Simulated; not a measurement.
**Single-point calculation of C**

The run: single-point calculation of C (4 atoms in the cell). Method and program: DFT, PBEsol, plane waves, PAW, PAW set soft_1, no spin polarisation.

The structure derives from a Materials Project entry. Some settings of this run were made unusual or wrong on purpose. Figures and captions count atoms from 1; the log counts them from 0 in places.

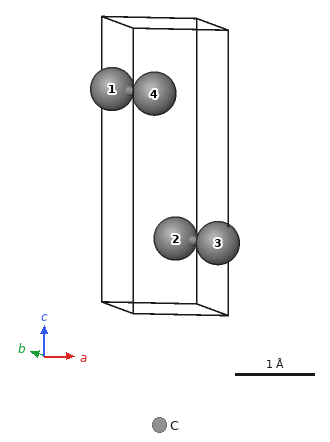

The input geometry (ball-and-stick view of the cell of the calculation, seen slightly off an axis; atoms are numbered from 1 in the order of the input). Near neighbours in the crystal (not all of them lie inside the picture): C has 12 C at 0.70 to 1.43 Å.

**Input**
```yaml
crystal:
  lattice:
    - [0.62490928, -1.05360463, 0.0]
    - [0.62490928, 1.05360463, 0.0]
    - [0.0, 0.0, 3.65100672]
  atoms:
    - { symbol: C, position: [0.0833216498, 0.9166783502, 0.7498439858] }
    - { symbol: C, position: [0.5833216498, 0.4166783502, 0.2501560142] }
    - { symbol: C, position: [0.9166783502, 0.0833216498, 0.2501560142] }
    - { symbol: C, position: [0.4166783502, 0.5833216498, 0.7498439858] }
basis:
  ecutwfc: 520.0
kpoints:
  mp_grid: { grid: [21, 21, 6] }
hamiltonian:
  xc: pbesol
  pseudopotentials: { kind: paw, paw: { folder: soft_1 } }
scf:
  occupations: { method: gaussian, width: 0.15 }
  max_iter: 100
output:
  forces: true
  eigenvalues: true
  stress: true
```

Machine: 2 threads of Arm Neoverse N1, 98 GiB of memory available, shared host.

Launched with:
```bash
dft run input.yaml --threads 2 --pin off --max-ram 4096MiB --backend cpu --events-out ev --progress --plain --runs-dir out
```

**Output**
```
Warning: [file] the record states the generating functional pbe (its physics header spells it `PBE`), which answers neither for hamiltonian.xc's functional nor for the pbesol family's — results may be inconsistent (PPs are generated against a specific XC)
Engine: dft, aarch64-unknown-linux-gnu
Pseudopotentials: kind: paw
Pseudopotential: C, paw, valence charge 4, recommended cutoff 420 eV (normal), [file]
Functional definition: PBEsol
  exchange = pbesol_x
  correlation = pbesol_c
Crystal: 4 atoms, lattice volume = 4.808 Å³
Basis set: ecut = 520 eV, 121 PW (Γ), exchange–correlation on 20×20×60 points (8 copies of the dense FFT grid, shifted against one another)
Bands: 12, of which v1, the nominal top of the filled ones, is band 8 counted from 1 (7 counted from 0)
Symmetry: 8 space group operations
Space group: Cmme (ITA 67), of the structure as read, at distance tolerance 1.7e-5 Å
k-points: 484 of 2646
Non-local potential: C, projectors of the file, l = 0: 2, l = 1: 2, l = 2: 1
PAW form: soft (Blöchl's): semilocal exchange-correlation on the pseudo side does not see the compensation charge
PAW frozen core: C, regenerated for the run's functional, and the local potential with it (the file was generated under x = pbe(κ = 0.804, μ = 0.2195149727645171), c = pbe(β = 0.06672455060314922))
PAW one-centre angular grid: C, 110 points (default); XC on 64 Gauss nodes
Initial density: superposition of atomic densities (chi_scale 0.1, normalization cell)
Initial wavefunctions: pseudopotential atomic-orbital guess
Functional: x = pbesol(κ = 0.804, μ = 0.12345679012345678), c = pbesol(β = 0.046)
SCF iter   1: F=—  HF=-697.057433 eV  |F-HF|=—  |Δ(HF+E_count)|=         —  Δρ=1.86e0  dr2=1.06e2  ethr=3.10e-3  ⟨swp⟩=14.4  Hψ=63927  notcnv=0  defer=6
preconditioner: auto → none  [metal: Δε(μ)=0.036 eV  Ē_g=47.058 eV  σ=0.150 eV  W_gap=0.14  n_scr=2 (ndim 8)  ℏωp=67.7 eV  f_vac=0.000  D(μ)=0.28/eV (n_scr^D=2)  sad-step TF]
SCF iter   2: F=—  HF=-671.143469 eV  |F-HF|=—  |Δ(HF+E_count)|=    2.59e1  Δρ=1.05e0  dr2=3.68e1  ethr=3.10e-3  ⟨swp⟩=7.9  Hψ=29023  notcnv=0  defer=193
SCF iter   3: F=—  HF=-653.946947 eV  |F-HF|=—  |Δ(HF+E_count)|=    1.72e1  Δρ=1.80e-1  dr2=7.67e-1  ethr=3.10e-3  ⟨swp⟩=8.7  Hψ=30185  notcnv=0  defer=158
SCF iter   4: F=—  HF=-653.648816 eV  |F-HF|=—  |Δ(HF+E_count)|=   2.98e-1  Δρ=1.98e-2  dr2=1.01e-2  ethr=3.10e-3  ⟨swp⟩=5.2  Hψ=16993  notcnv=0  defer=196
SCF iter   5: F=—  HF=-653.647351 eV  |F-HF|=—  |Δ(HF+E_count)|=   1.47e-3  Δρ=4.63e-3  dr2=2.18e-3  ethr=6.31e-5  ⟨swp⟩=3.1  Hψ=13614  notcnv=0  defer=150
SCF iter   6: F=—  HF=-653.646699 eV  |F-HF|=—  |Δ(HF+E_count)|=   6.52e-4  Δρ=7.30e-4  dr2=1.57e-5  ethr=1.36e-5  ⟨swp⟩=2.8  Hψ=10157  notcnv=0  defer=149
SCF iter   7: F=—  HF=-653.646652 eV  |F-HF|=—  |Δ(HF+E_count)|=   4.68e-5  Δρ=1.49e-4  dr2=2.65e-7  ethr=9.79e-8  ⟨swp⟩=3.6  Hψ=12875  notcnv=0  defer=148
SCF iter   8: F=-653.646652 eV  HF=-653.646652 eV  |F-HF|=6.20e-9  |Δ(HF+E_count)|=   1.83e-8  Δρ=2.33e-5  dr2=1.14e-8  ethr=6.25e-10  ⟨swp⟩=19.2  Hψ=62516  notcnv=0
SCF 1 converged in 8 iterations: F = -653.646652 eV  dr2 = 1.14e-8
  greatest PAW one-centre occupation: 0.964 electrons in one spin orbital (limit 2), on the C atom at site 3 (counted from 0), in its partial waves of l = 0
SCF converged after 8 iterations
Free energy (F): -653.646652 eV
Harris-Foulkes:  -653.646652 eV  (|F-HF|=6.20e-9)
Internal energy: -653.643381 eV  (E = F + TS)
E sigma→0 (E₀):  -653.645016 eV
Entropy (-TS):   -0.003271 eV (-0.818 meV/atom)
Fermi energy:    59.658745 eV
--- Per-component energies (eV) ---
  E_band       = 590.445715
  E_kinetic    = 690.401292
  E_local      = -340.807777  (includes V_loc(G=0)·N_el)
  E_nonlocal   = 372.029087
  E_hartree    = 147.961596
  E_xc         = -234.082641
  E_vxc        = -289.871642  (∫ρ·V_xc dr)
  E_paw        = -476.396970  (= ΣΔE_a)
  E_vpaw       = -137.226717  (= ΣTr[D̂ρ^β])
  E_aug_tail   = -0.000000  (compensation charges beyond the density's cutoff)
  E_ewald      = -812.832370
  E_core_change = 0.084402  (= ΣΔE_core)
  E_smearing   = -0.003271  (= −TS)
  E_closure    = 0.000000  (closes the sum)
  Σ components = -653.646652   (vs F -653.646652, Δ=0.00e0)
--- Forces (eV/Å), atoms counted from 1 ---
  atom   1  C     -0.00000000    20.43602672     0.04344349
  atom   2  C     -0.00000000    20.43602672    -0.04344349
  atom   3  C      0.00000000   -20.43602672    -0.04344349
  atom   4  C      0.00000000   -20.43602672     0.04344349
  max |Σ_I F_I| component: 1.39e-17 eV/Å
--- Stress (GPa, compression-positive) ---
    21334.712668      -0.000000       0.000000
       -0.000000   22015.020477      -0.000000
        0.000000      -0.000000    1298.858255
  P = ⅓ Tr σ = 14882.8638 GPa (148828.638 kbar)
--- Band table (eV; the first three rows and the last of 484) ---
  k-point 0: bands = ["11.6332", "13.1745", "21.4342", "23.4192", "59.4555", "70.3861", "70.8238", "72.4922", "72.5456", "81.4908", "89.0757", "89.7587"]
  k-point 1: bands = ["11.7403", "13.0771", "21.5292", "23.2367", "60.4436", "70.4092", "70.7934", "72.4945", "72.5302", "78.5624", "89.1185", "89.7113"]
  k-point 2: bands = ["12.0315", "12.8061", "21.8108", "22.7857", "63.2746", "70.4888", "70.7108", "72.3248", "72.5132", "73.2258", "89.2405", "89.5836"]
  k-point 483: bands = ["15.2595", "15.2669", "39.9818", "40.0097", "47.2806", "47.2839", "47.4211", "47.4417", "54.8867", "54.9145", "89.7233", "89.7494"]
```

**What the run reported**

- outcome: converged
- space group (tolerance 0.01 Å): Fmmm (69)
- electrons treated: 16
- free energy: −653.6467 eV
- Fermi energy: 59.659 eV
- gap on the k-point mesh: none (metallic)
- pressure: 14882.86 GPa
- largest force (length of the vector): 20.436 eV/Å
- wall time: 5.7 s (CPU time 11 s)
- peak memory: 0.3 GiB

**Diagnosis**

This input holds a deliberate fault: a lattice far too small (`crystal.lattice`). The atoms are squeezed together and the pressure is enormous. The program still converged, but the numbers can't be taken as results for the intended system. The program warns: the PAW datasets were made with another functional.
